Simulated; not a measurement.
Run report: Sn$_{8}$BrO$_{16}$, geometry relaxation (part 1 of 4)

- system: Sn$_{8}$BrO$_{16}$ (slab, 25 atoms in the cell)
- method: DFT PBE, scalar-relativistic, plane waves, PAW, PAW set soft_1, spin-polarised

The structure derives from an entry of the Crystallography Open Database. The input holds or restrains some coordinates. It belongs to a series of runs on one base structure; here: end point A relaxed.

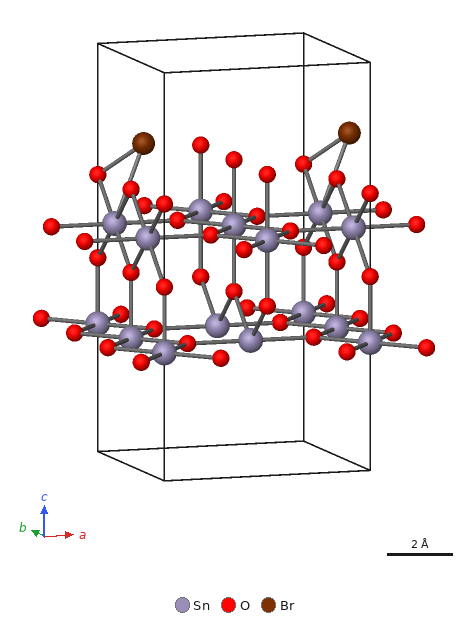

*The input geometry (ball-and-stick view of the cell of the calculation, with the vacuum cut short, seen slightly off an axis; bonded neighbours outside the cell are drawn too). An atom can appear more than once, as a periodic image.*

Input:
```yaml
crystal:
  lattice:
    - [6.700544, 0.0, 0.0]
    - [0.0, 6.373, 0.0]
    - [0.0, 0.0, 17.403989]
  atoms:
    - { symbol: Sn, position: [0.0, 0.0, 0.0574581] }
    - { symbol: Sn, position: [0.5, 0.25, 0.0574581] }
    - { symbol: O, position: [0.0, 0.0, 0.1754607] }
    - { symbol: O, position: [0.1935, 0.25, 0.0574581] }
    - { symbol: O, position: [0.5, 0.0, 0.1319557] }
    - { symbol: O, position: [0.8065, 0.25, 0.0574581] }
    - { symbol: Sn, position: [0.5, 0.0, 0.2499583] }
    - { symbol: Sn, position: [0.0, 0.25, 0.2499583] }
    - { symbol: O, position: [0.5, 0.0, 0.367961] }
    - { symbol: O, position: [0.6935, 0.25, 0.2499583] }
    - { symbol: O, position: [1.0, 0.0, 0.3244559] }
    - { symbol: O, position: [0.3065, 0.25, 0.2499583] }
    - { symbol: Sn, position: [0.0, 0.5, 0.0574581] }
    - { symbol: Sn, position: [0.5, 0.75, 0.0574581] }
    - { symbol: O, position: [0.0, 0.5, 0.1754607] }
    - { symbol: O, position: [0.1935, 0.75, 0.0574581] }
    - { symbol: O, position: [0.5, 0.5, 0.1319557] }
    - { symbol: O, position: [0.8065, 0.75, 0.0574581] }
    - { symbol: Sn, position: [0.5, 0.5, 0.2499583] }
    - { symbol: Sn, position: [0.0, 0.75, 0.2499583] }
    - { symbol: O, position: [0.5, 0.5, 0.367961] }
    - { symbol: O, position: [0.6935, 0.75, 0.2499583] }
    - { symbol: O, position: [1.0, 0.5, 0.3244559] }
    - { symbol: O, position: [0.3065, 0.75, 0.2499583] }
    - { symbol: Br, position: [0.1654373, 0.8237924, 0.3863476], spin: 1.0 }
magnetization:
  spin_polarized: true
basis:
  ecutwfc: 420.0
kpoints:
  mp_grid: { grid: [2, 2, 1] }
hamiltonian:
  xc: pbe
  pseudopotentials: { kind: paw, paw: { folder: soft_1 } }
scf:
  occupations: { method: gaussian, width: 0.05 }
  lower_state_search: "off"
relax:
  f_tol: 0.03
  max_steps: 60
  adjacent_minimum: "off"
  constraints: [{ sites: [0, 1, 3, 4, 5, 12, 13, 15, 16, 17] }]
```

Launched with:
```bash
dft run input.yaml --threads 4 --pin off --max-ram 10240MiB --backend cpu --events-out ev --progress --plain --runs-dir out
```

The program's output:
```
Engine: dft, aarch64-unknown-linux-gnu
Pseudopotentials: kind: paw
Pseudopotential: Sn, paw, valence charge 14, recommended cutoff 420 eV (normal), [file]
Pseudopotential: O, paw, valence charge 6, recommended cutoff 420 eV (normal), [file]
Pseudopotential: Br, paw, valence charge 7, recommended cutoff 420 eV (normal), [file]
Functional definition: PBE
  parameter kappa = 0.804
  parameter beta = 0.06672455060314922
  exchange = pbe_x(kappa = kappa, mu = beta*pi^2/3)
  correlation = pbe_c(beta = beta)
Crystal: 25 atoms, lattice volume = 743.195 Å³
Basis set: ecut = 420 eV, 14537 PW (Γ), exchange–correlation on 90×90×240 points (8 copies of the dense FFT grid, shifted against one another)
Bands: 133, of which v1, the nominal top of the filled ones, is band 108 counted from 1 (107 counted from 0)
Symmetry: 1 space group operations
Space group: P1 (ITA 1), of the structure as read, at distance tolerance 9.1e-5 Å
Magnetic group: BNS 1.1 (UNI 1), of the structure as read, at distance tolerance 9.1e-5 Å
k-points: 4
Non-local potential: Sn, projectors of the file, l = 0: 2, l = 1: 2, l = 2: 2, l = 3: 1
Non-local potential: O, projectors of the file, l = 0: 2, l = 1: 2, l = 2: 1
Non-local potential: Br, projectors of the file, l = 0: 2, l = 1: 2, l = 2: 2
PAW form: soft (Blöchl's): semilocal exchange-correlation on the pseudo side does not see the compensation charge
PAW one-centre angular grid: Sn, 590 points (default); XC on 64 Gauss nodes
PAW one-centre angular grid: O, 110 points (default); XC on 64 Gauss nodes
PAW one-centre angular grid: Br, 110 points (default); XC on 64 Gauss nodes
Initial density: superposition of atomic densities (neutral atoms: chi_scale 0, normalization atom)
Starting moments: Σ|m| = 1 μB on 1 of 25 sites
Initial wavefunctions: pseudopotential atomic-orbital guess
Functional: x = pbe(κ = 0.804, μ = 0.2195149727645171), c = pbe(β = 0.06672455060314922)
SCF iter   1: F=—  HF=-60070.584279 eV  |F-HF|=—  |Δ(HF+E_count)|=         —  Δρ=5.83e-2 (↑5.83e-2 ↓5.68e-2)  dr2=1.36e2  dr2_m=1.34e-1  M=1.000 μB ∫|m|=1.049 μB  β_m=0.30  ethr=3.10e-3  ⟨swp⟩=7.6  Hψ=4831  notcnv=0  defer=58
preconditioner: auto → Resta (q_TF=auto, 2.219 Å⁻¹)  ε∞=2.2  [insulator: Δε(μ)=0.401 eV  Ē_g=18.290 eV  σ=0.050 eV  W_gap=1.00  n_scr=140 (ndim 8)  ℏωp=20.0 eV  f_vac=0.519  D(μ)=0.00/eV (n_scr^D=0)  ε∞_Penn≈2.2  vacuum switching on, ρ_ref=2.4e-2 e/Å³]
spin=Collinear: Resta preconditioning applied to the charge; magnetization (m = ρ↑ − ρ↓) channel mixes plain (no charge-response kernel on spin).
SCF iter   2: F=—  HF=-60051.753657 eV  |F-HF|=—  |Δ(HF+E_count)|=    1.88e1  Δρ=5.49e-2 (↑5.49e-2 ↓5.27e-2)  dr2=2.61e2  dr2_m=1.45e-1  M=0.001 μB ∫|m|=0.332 μB  β_m=0.30  ethr=3.10e-3  ⟨swp⟩=4.0  Hψ=2543  notcnv=0  defer=148
SCF iter   3: F=—  HF=-60056.719021 eV  |F-HF|=—  |Δ(HF+E_count)|=    4.97e0  Δρ=3.45e-2 (↑3.41e-2 ↓3.45e-2)  dr2=1.39e2  dr2_m=1.06e-1  M=0.500 μB ∫|m|=0.595 μB  β_m=0.30  ethr=3.10e-3  ⟨swp⟩=3.0  Hψ=2485  notcnv=0  defer=148
SCF iter   4: F=—  HF=-60044.903448 eV  |F-HF|=—  |Δ(HF+E_count)|=    1.18e1  Δρ=2.58e-2 (↑2.58e-2 ↓2.46e-2)  dr2=3.60e1  dr2_m=4.07e-2  M=0.470 μB ∫|m|=0.502 μB  β_m=0.30  ethr=3.10e-3  ⟨swp⟩=2.5  Hψ=1532  notcnv=0  defer=162
SCF iter   5: F=—  HF=-60042.077757 eV  |F-HF|=—  |Δ(HF+E_count)|=    2.83e0  Δρ=1.94e-2 (↑1.94e-2 ↓1.71e-2)  dr2=3.06e1  dr2_m=1.72e-1  M=0.877 μB ∫|m|=0.902 μB  β_m=0.30  ethr=3.10e-3  ⟨swp⟩=2.2  Hψ=1360  notcnv=0  defer=152
SCF iter   6: F=—  HF=-60041.031758 eV  |F-HF|=—  |Δ(HF+E_count)|=    1.05e0  Δρ=3.09e-2 (↑2.80e-2 ↓3.09e-2)  dr2=5.00e1  dr2_m=2.19e-1  M=1.213 μB ∫|m|=1.329 μB  β_m=0.30  ethr=3.10e-3  ⟨swp⟩=3.2  Hψ=1562  notcnv=0  defer=151
SCF iter   7: F=—  HF=-60042.728023 eV  |F-HF|=—  |Δ(HF+E_count)|=    1.70e0  Δρ=3.56e-2 (↑3.56e-2 ↓3.22e-2)  dr2=7.17e1  dr2_m=9.87e-2  M=0.068 μB ∫|m|=0.197 μB  β_m=0.30  ethr=3.10e-3  ⟨swp⟩=2.8  Hψ=1327  notcnv=0  defer=145
SCF iter   8: F=—  HF=-60039.876912 eV  |F-HF|=—  |Δ(HF+E_count)|=    2.85e0  Δρ=1.20e-2 (↑1.20e-2 ↓6.99e-3)  dr2=4.03e0  dr2_m=7.51e-2  M=0.453 μB ∫|m|=0.534 μB  β_m=0.30  ethr=3.10e-3  ⟨swp⟩=2.9  Hψ=1422  notcnv=0  defer=145
SCF iter   9: F=—  HF=-60039.789977 eV  |F-HF|=—  |Δ(HF+E_count)|=   8.69e-2  Δρ=1.19e-2 (↑1.19e-2 ↓5.49e-3)  dr2=6.63e0  dr2_m=1.54e-1  M=0.968 μB ∫|m|=1.069 μB  β_m=1.00  ethr=1.88e-3  ⟨swp⟩=1.4  Hψ=1236  notcnv=0  defer=147
SCF iter  10: F=—  HF=-60040.206874 eV  |F-HF|=—  |Δ(HF+E_count)|=   4.17e-1  Δρ=2.61e-2 (↑1.16e-2 ↓2.61e-2)  dr2=2.06e1  dr2_m=6.46e-1  M=2.170 μB ∫|m|=2.219 μB  β_m=1.00  ethr=1.88e-3  ⟨swp⟩=2.1  Hψ=1011  notcnv=0  defer=147
SCF iter  11: F=—  HF=-60040.085160 eV  |F-HF|=—  |Δ(HF+E_count)|=   1.22e-1  Δρ=1.83e-2 (↑5.29e-3 ↓1.83e-2)  dr2=5.44e0  dr2_m=5.86e-1  M=2.918 μB ∫|m|=2.966 μB  β_m=0.30  ethr=1.88e-3  ⟨swp⟩=2.0  Hψ=1477  notcnv=0  defer=143
SCF iter  12: F=—  HF=-60040.102159 eV  |F-HF|=—  |Δ(HF+E_count)|=   1.70e-2  Δρ=7.27e-3 (↑4.13e-3 ↓7.27e-3)  dr2=8.99e-1  dr2_m=9.64e-2  M=2.500 μB ∫|m|=2.601 μB  β_m=0.30  ethr=1.88e-3  ⟨swp⟩=2.1  Hψ=1019  notcnv=0  defer=143
Mixer restart at iter 12: flushing history
spin-set hold released at iteration 12 (site moments contracting): the magnetisation degrees of freedom join the quasi-Newton model from the next iteration; the mixer history was flushed
SCF iter  13: F=—  HF=-60040.533924 eV  |F-HF|=—  |Δ(HF+E_count)|=   4.32e-1  Δρ=2.90e-2 (↑5.99e-3 ↓2.90e-2)  dr2=1.09e1  dr2_m=1.27e0  M=1.500 μB ∫|m|=1.856 μB  β_m=0.11  ethr=4.18e-4  ⟨swp⟩=2.5  Hψ=1570  notcnv=0  defer=150  recentre
SCF iter  14: F=—  HF=-60040.100294 eV  |F-HF|=—  |Δ(HF+E_count)|=   4.34e-1  Δρ=6.50e-3 (↑3.73e-3 ↓6.50e-3)  dr2=6.64e-1  dr2_m=8.36e-2  M=2.500 μB ∫|m|=2.601 μB  β_m=0.03  ethr=4.18e-4  ⟨swp⟩=2.6  Hψ=1513  notcnv=0  defer=150
SCF iter  15: F=—  HF=-60040.085412 eV  |F-HF|=—  |Δ(HF+E_count)|=   1.49e-2  Δρ=5.23e-3 (↑2.69e-3 ↓5.23e-3)  dr2=1.61e-1  dr2_m=6.72e-2  M=2.318 μB ∫|m|=2.434 μB  β_m=0.04  ethr=3.09e-4  ⟨swp⟩=1.5  Hψ=1116  notcnv=0  defer=150
SCF iter  16: F=—  HF=-60040.127996 eV  |F-HF|=—  |Δ(HF+E_count)|=   4.26e-2  Δρ=8.99e-3 (↑1.84e-3 ↓8.99e-3)  dr2=4.77e-1  dr2_m=1.64e-1  M=2.133 μB ∫|m|=2.291 μB  β_m=0.14  ethr=7.50e-5  ⟨swp⟩=2.2  Hψ=1220  notcnv=0  defer=150  recentre
SCF iter  17: F=—  HF=-60040.143134 eV  |F-HF|=—  |Δ(HF+E_count)|=   1.51e-2  Δρ=8.83e-3 (↑1.51e-3 ↓8.83e-3)  dr2=4.48e-1  dr2_m=1.61e-1  M=2.221 μB ∫|m|=2.380 μB  β_m=0.08  ethr=7.50e-5  ⟨swp⟩=1.4  Hψ=953  notcnv=0  defer=150
SCF iter  18: F=—  HF=-60040.164970 eV  |F-HF|=—  |Δ(HF+E_count)|=   2.18e-2  Δρ=9.56e-3 (↑1.63e-3 ↓9.56e-3)  dr2=6.53e-1  dr2_m=1.79e-1  M=2.169 μB ∫|m|=2.333 μB  β_m=0.17  ethr=7.50e-5  ⟨swp⟩=1.0  Hψ=910  notcnv=0  defer=150
SCF iter  19: F=—  HF=-60040.257984 eV  |F-HF|=—  |Δ(HF+E_count)|=   9.30e-2  Δρ=1.03e-2 (↑1.86e-3 ↓1.03e-2)  dr2=1.28e0  dr2_m=1.86e-1  M=2.416 μB ∫|m|=2.594 μB  β_m=0.23  ethr=7.50e-5  ⟨swp⟩=2.5  Hψ=1526  notcnv=0  defer=150
SCF iter  20: F=—  HF=-60040.259099 eV  |F-HF|=—  |Δ(HF+E_count)|=   1.12e-3  Δρ=7.09e-3 (↑1.71e-3 ↓7.09e-3)  dr2=6.51e-1  dr2_m=9.16e-2  M=2.462 μB ∫|m|=2.662 μB  β_m=0.25  ethr=7.50e-5  ⟨swp⟩=2.5  Hψ=1593  notcnv=0  defer=152
SCF iter  21: F=—  HF=-60040.235569 eV  |F-HF|=—  |Δ(HF+E_count)|=   2.35e-2  Δρ=6.77e-3 (↑1.18e-3 ↓6.77e-3)  dr2=4.64e-1  dr2_m=8.50e-2  M=2.400 μB ∫|m|=2.593 μB  β_m=0.40  ethr=7.50e-5  ⟨swp⟩=2.0  Hψ=1561  notcnv=0  defer=152
SCF iter  22: F=—  HF=-60040.225796 eV  |F-HF|=—  |Δ(HF+E_count)|=   9.77e-3  Δρ=2.93e-3 (↑1.27e-3 ↓2.93e-3)  dr2=1.01e-1  dr2_m=2.00e-2  M=2.510 μB ∫|m|=2.723 μB  β_m=0.70  ethr=7.50e-5  ⟨swp⟩=2.0  Hψ=1414  notcnv=0  defer=152
SCF iter  23: F=—  HF=-60040.233650 eV  |F-HF|=—  |Δ(HF+E_count)|=   7.85e-3  Δρ=2.27e-3 (↑1.15e-3 ↓2.27e-3)  dr2=1.08e-1  dr2_m=4.53e-3  M=2.498 μB ∫|m|=2.666 μB  β_m=0.51  ethr=4.72e-5  ⟨swp⟩=2.1  Hψ=1517  notcnv=0  defer=152
SCF iter  24: F=—  HF=-60040.222596 eV  |F-HF|=—  |Δ(HF+E_count)|=   1.11e-2  Δρ=1.58e-3 (↑2.46e-4 ↓1.58e-3)  dr2=2.92e-2  dr2_m=4.93e-3  M=2.496 μB ∫|m|=2.676 μB  β_m=0.59  ethr=4.72e-5  ⟨swp⟩=2.0  Hψ=1334  notcnv=0  defer=152
SCF iter  25: F=—  HF=-60040.222223 eV  |F-HF|=—  |Δ(HF+E_count)|=   3.73e-4  Δρ=8.59e-4 (↑2.49e-4 ↓8.59e-4)  dr2=9.63e-3  dr2_m=1.32e-3  M=2.501 μB ∫|m|=2.698 μB  β_m=0.58  ethr=1.36e-5  ⟨swp⟩=2.0  Hψ=1357  notcnv=0  defer=152
SCF iter  26: F=—  HF=-60040.222437 eV  |F-HF|=—  |Δ(HF+E_count)|=   2.14e-4  Δρ=1.07e-3 (↑1.77e-4 ↓1.07e-3)  dr2=1.44e-2  dr2_m=1.78e-3  M=2.510 μB ∫|m|=2.706 μB  β_m=0.58  ethr=4.48e-6  ⟨swp⟩=2.0  Hψ=1396  notcnv=0  defer=152
SCF iter  27: F=—  HF=-60040.222732 eV  |F-HF|=—  |Δ(HF+E_count)|=   2.96e-4  Δρ=9.19e-4 (↑1.64e-4 ↓9.19e-4)  dr2=1.64e-2  dr2_m=1.46e-3  M=2.526 μB ∫|m|=2.732 μB  β_m=0.47  ethr=4.48e-6  ⟨swp⟩=1.9  Hψ=1221  notcnv=0  defer=152
[...]
  greatest PAW one-centre occupation: 0.996 electrons in one spin orbital (limit 2), on the Sn atom at site 19 (counted from 0), in its partial waves of l = 2
relax step   1: F+E_penalty+E_count = -60040.22233871 eV  Δ(F+E_penalty+E_count) = +0.000e0 eV  max|allowed force component| = 2.999e0 eV/Å  Δτ_max = 0.0000 Å  (36 SCF iters, dr2 threshold 2.25e-5 eV, accepted)
Initial density: handed on by an earlier stage of this run
Starting moments: Σ|m| = 1 μB on 1 of 25 sites; this step starts from the density that it was given
Initial wavefunctions: those handed on with the density
preconditioner: auto → LDOS  [metal: Δε(μ)=0.007 eV  Ē_g=17.525 eV  σ=0.050 eV  W_gap=0.08  n_scr=140 (ndim 8)  ℏωp=20.0 eV  f_vac=0.527  D(μ)=7.74/eV (n_scr^D=30)]
spin=Collinear: LDOS preconditioning applied to the charge; magnetization (m = ρ↑ − ρ↓) channel mixes plain (no charge-response kernel on spin).
  greatest PAW one-centre occupation: 0.996 electrons in one spin orbital (limit 2), on the Sn atom at site 6 (counted from 0), in its partial waves of l = 2
relax step   2: F+E_penalty+E_count = -60041.34861113 eV  Δ(F+E_penalty+E_count) = -1.126e0 eV  max|allowed force component| = 1.549e0 eV/Å  Δτ_max = 0.1949 Å  (13 SCF iters, dr2 threshold 1.00e-4 eV, accepted)
preconditioner: auto → LDOS  [metal: Δε(μ)=0.021 eV  Ē_g=17.486 eV  σ=0.050 eV  W_gap=0.23  n_scr=140 (ndim 8)  ℏωp=20.0 eV  f_vac=0.524  D(μ)=10.47/eV (n_scr^D=56)]
spin=Collinear: LDOS preconditioning applied to the charge; magnetization (m = ρ↑ − ρ↓) channel mixes plain (no charge-response kernel on spin).
relax step   3: F+E_penalty+E_count = -60041.88636506 eV  Δ(F+E_penalty+E_count) = -5.378e-1 eV  max|allowed force component| = 1.297e0 eV/Å  Δτ_max = 0.1949 Å  (14 SCF iters, dr2 threshold 1.00e-4 eV, accepted)
preconditioner: auto → LDOS  [metal: Δε(μ)=0.034 eV  Ē_g=17.435 eV  σ=0.050 eV  W_gap=0.34  n_scr=140 (ndim 8)  ℏωp=20.0 eV  f_vac=0.523  D(μ)=9.63/eV (n_scr^D=48)]
spin=Collinear: LDOS preconditioning applied to the charge; magnetization (m = ρ↑ − ρ↓) channel mixes plain (no charge-response kernel on spin).
  greatest PAW one-centre occupation: 0.996 electrons in one spin orbital (limit 2), on the Sn atom at site 12 (counted from 0), in its partial waves of l = 2
relax step   4: F+E_penalty+E_count = -60042.23781874 eV  Δ(F+E_penalty+E_count) = -3.515e-1 eV  max|allowed force component| = 1.102e0 eV/Å  Δτ_max = 0.2000 Å  (14 SCF iters, dr2 threshold 1.00e-4 eV, accepted)
preconditioner: auto → Resta (q_TF=auto, 2.219 Å⁻¹)  ε∞=2.3  [insulator: Δε(μ)=0.054 eV  Ē_g=17.467 eV  σ=0.050 eV  W_gap=0.56  n_scr=140 (ndim 8)  ℏωp=20.0 eV  f_vac=0.523  D(μ)=7.24/eV (n_scr^D=26)  ε∞_Penn≈2.3  vacuum switching on, ρ_ref=2.2e-2 e/Å³]
spin=Collinear: Resta preconditioning applied to the charge; magnetization (m = ρ↑ − ρ↓) channel mixes plain (no charge-response kernel on spin).
relax step   5: F+E_penalty+E_count = -60042.67657633 eV  Δ(F+E_penalty+E_count) = -4.388e-1 eV  max|allowed force component| = 1.509e0 eV/Å  Δτ_max = 0.1951 Å  (24 SCF iters, dr2 threshold 1.00e-4 eV, accepted)
preconditioner: auto → LDOS  [metal: Δε(μ)=0.017 eV  Ē_g=17.560 eV  σ=0.050 eV  W_gap=0.19  n_scr=140 (ndim 8)  ℏωp=20.0 eV  f_vac=0.524  D(μ)=16.74/eV (n_scr^D=98)]
spin=Collinear: LDOS preconditioning applied to the charge; magnetization (m = ρ↑ − ρ↓) channel mixes plain (no charge-response kernel on spin).
relax step   6: F+E_penalty+E_count = -60042.73409027 eV  Δ(F+E_penalty+E_count) = -5.751e-2 eV  max|allowed force component| = 2.917e0 eV/Å  Δτ_max = 0.1952 Å  (34 SCF iters, dr2 threshold 1.00e-4 eV, accepted)
preconditioner: auto → Resta (q_TF=auto, 2.219 Å⁻¹)  ε∞=2.3  [insulator: Δε(μ)=0.069 eV  Ē_g=17.501 eV  σ=0.050 eV  W_gap=0.64  n_scr=140 (ndim 8)  ℏωp=20.0 eV  f_vac=0.521  D(μ)=9.38/eV (n_scr^D=48)  ε∞_Penn≈2.3  vacuum switching on, ρ_ref=2.2e-2 e/Å³]
spin=Collinear: Resta preconditioning applied to the charge; magnetization (m = ρ↑ − ρ↓) channel mixes plain (no charge-response kernel on spin).
```

Timing: the PBE relaxation behind this (25 atoms in its input) took 7.5 min of wall time on 4 threads of Arm Neoverse V1, with a peak memory of 2.1 GiB. The host was shared, so the time is rough. The program was a development build.
